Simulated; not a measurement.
# SiPNH+ (triplet): inputs that go wrong

2 inputs are run for SiPNH+ (triplet) as typed; the log has to tell whether the result can be used and what must change.

Method: the settings change from run to run; program: unnamed code, Gaussian basis.

31 further runs of the same task are left out: 16 that didn't finish, 15 set aside as unsound or not needed.

**1. The geometry**

The geometry is a PBE0/def2-TZVP stationary point (not a proven minimum) of the parent state, kept for this charge and spin.

4 atoms, charge 1, spin multiplicity 3.

Atoms are counted from 1 here; the program's logs count them from 0.

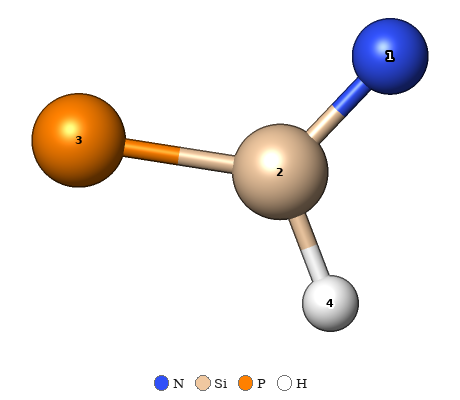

The structure; nitrogen blue, silicon light orange, phosphorus orange, hydrogen white; atoms are numbered from 1 in the order of the file.

As a file:

```
atom   x (Å)    y (Å)    z (Å)
  N1  0.0000  -0.6537   1.9089
 Si2  0.0000   0.4249   0.6154
  P3  0.0000  -0.1504  -1.4531
  H4  0.0000   1.8658   0.9782
```

**2. Input 1**

The input, in.yaml:

```yaml
crystal:
  periodic: [false, false, false]
  atoms:
    - {symbol: N, position_ang: [0.000000, -0.653684, 1.908908]}
    - {symbol: Si, position_ang: [0.000000, 0.424943, 0.615445]}
    - {symbol: P, position_ang: [0.000000, -0.150432, -1.453120]}
    - {symbol: H, position_ang: [0.000000, 1.865832, 0.978241]}
basis:
  gaussian: {orbitals: cc-pVDZ, point_charges: [{charge: -0.50, position_ang: [3.566, -0.703, 0.716]}]}
total_charge: 1
magnetization: {spin_polarized: false, initial_magnetization: 2}
hamiltonian: {xc: pbe}
correlation: {active_space: {window: {electrons: 4, orbitals: 4}}}
scf: {lower_state_search: off}
```

Command:

```sh
$ dft run in.yaml --threads 1 --pin off --events-out ev --progress --plain --max-ram 2393MiB
```

The program printed:

```text
Error: invalid value for `correlation.active_space`: it starts from restricted Hartree–Fock orbitals; set hamiltonian.xc: hf without magnetization.spin_polarized
```

It took 0.03 s on 1 thread of Intel Xeon at 2.50GHz, shared host.

Diagnosis: The run was refused. An active space is asked on a functional's orbitals. Fix: start from Hartree-Fock.

**3. Input 2**

The input, in.yaml:

```yaml
crystal:
  periodic: [false, false, false]
  atoms:
    - {symbol: N, position_ang: [0.000000, 0.724943, 0.665445]}
    - {symbol: Si, position_ang: [0.000000, 0.424943, 0.615445]}
    - {symbol: P, position_ang: [0.000000, -0.150432, -1.453120]}
    - {symbol: H, position_ang: [0.000000, 1.865832, 0.978241]}
basis:
  gaussian: {orbitals: 6-31G}
total_charge: 1
magnetization: {spin_polarized: false, initial_magnetization: 2}
correlation: {active_space: {window: {electrons: 2, orbitals: 3}, fixed_orbitals: true, states: [{multiplicity: 3, weights: [1, 0.5, 0.5]}], root: 1}}
accuracy: high
scf: {lower_state_search: off}
output: {forces: true}
```

Same command.

The program printed, cut to the lines that bear on the results:

```text
Functional definition: HF
  name "HF"
  cite "Fock, Z. Phys. 61, 126 (1930) doi:10.1007/BF01340294"
  parent pbe
[...]
785 factors; integrals over basis functions are off by at most 4.1e-9 eV
[...]
mean field -17488.65110720 eV, -642.6960739562 hartree, gradient 2.5e-8 eV, S^2 2.000000; 0 other end points of the search recorded, 0 dependent functions left out
reference -17488.65110720 eV, -642.6960739562 hartree; 19, 17 occupied and 18, 20 virtual orbitals, 785 factors
state -17488.65110720 eV, -642.6960739562 hartree
state -17486.76040163 eV, -642.6265918080 hartree
state -17482.22301656 eV, -642.4598459822 hartree
[...]
Total energy: -17486.76040163 eV, -642.6265918080 hartree
Atom 0 at     0.000000     0.724943     0.665445 Å, force    -0.000000  8388.045780  1412.189338 eV/Å
Atom 1 at     0.000000     0.424943     0.615445 Å, force     0.000000 -8392.976708 -1404.676871 eV/Å
Atom 2 at     0.000000    -0.150432    -1.453120 Å, force    -0.000000    -4.097724    -9.087146 eV/Å
Atom 3 at     0.000000     1.865832     0.978241 Å, force     0.000000     9.028652     1.574679 eV/Å
Dipole moment:     0.000000     0.409503     0.467022 e Å
Checks for a lower state left out: starts, cluster_reference, orbital_swaps, neighbouring_geometries, increment
```

Run time: 5.5 s. Hardware: 1 thread of Intel Xeon at 2.50GHz, shared host.

What is wrong: The run converged, which proves nothing about the input. One atom lies on top of another. The shortest distance is 0.30 Å, against 1.49 Å in the geometry of step 1. Its energy belongs to another geometry. Fix: restore its position.

**4. How the runs ended**

```
input                level      ended                                                cause    time
    1  CASSCF(4,4)/cc-pVDZ    refused  an active space is asked on a functional's orbitals  0.03 s
    2     CASCI(2,3)/6-31G  converged                      one atom lies on top of another   5.5 s
```

1 refused, 1 converged. The input that converges on a wrong geometry or spin is the dangerous one: no error points at it, so geometry and ⟨S²⟩ have to be checked.
